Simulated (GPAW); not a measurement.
# AlP with and without local fields

AlP in the cubic space group F4̄3m, a = 5.451 Å. The response was computed with LDA in GPAW, in the random-phase approximation with local fields, on a mesh of 16 × 16 × 16 k-points, with Lorentzian lines of 0.30 eV full width, widened afterwards by a Gaussian of 0.30 eV to dampen the ripples of the k-mesh.

The dashed curve comes from the same bands and matrix elements, but takes the inner field as uniform.

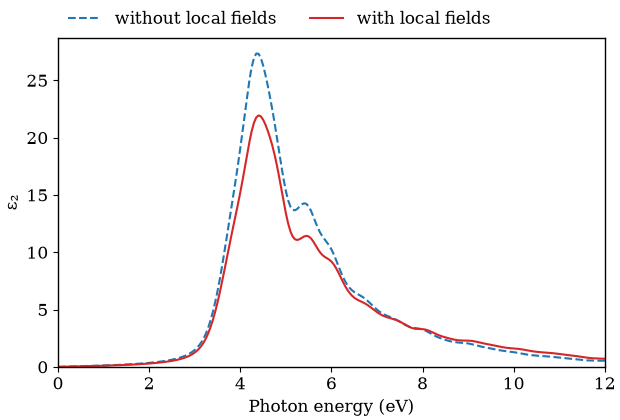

Local fields take the electrons' dielectric constant ε∞ from 9.03 to 7.97, a change of −11.7 %. Over the range shown they shrink the area under ε₂ by 12 %. The tallest peak of ε₂ stays near 4.4 eV while its height goes from 27.3 to 21.9.

Small bumps, above all near the onset, can be left over from the k-mesh. The attraction between electron and hole is left out; it would move strength to lower energies. The smallest gap of all, 1.44 eV on the mesh, is indirect; the weak absorption that sets in there needs phonons and is missing here. LDA as a rule gives too small gaps, so direct absorption probably starts at a higher energy in the real crystal.

Measured cost of this study's runs, whether or not they are used above (GPAW, LDA, AlP, 2 atoms, cutoff 450 eV), all on 1 thread of Arm Neoverse V1, shared host:

| run | k-mesh | local-field cutoff | wall time |
| --- | --- | --- | --- |
| SCF | 7×7×7 | – | 3.7 s |
| states at fixed density | 16×16×16 | – | 57 s |
| dielectric function | 16×16×16 | 50 eV | 7.4 s |

Each time is that of one step. Some steps read the files of earlier runs, which need not all be listed here.
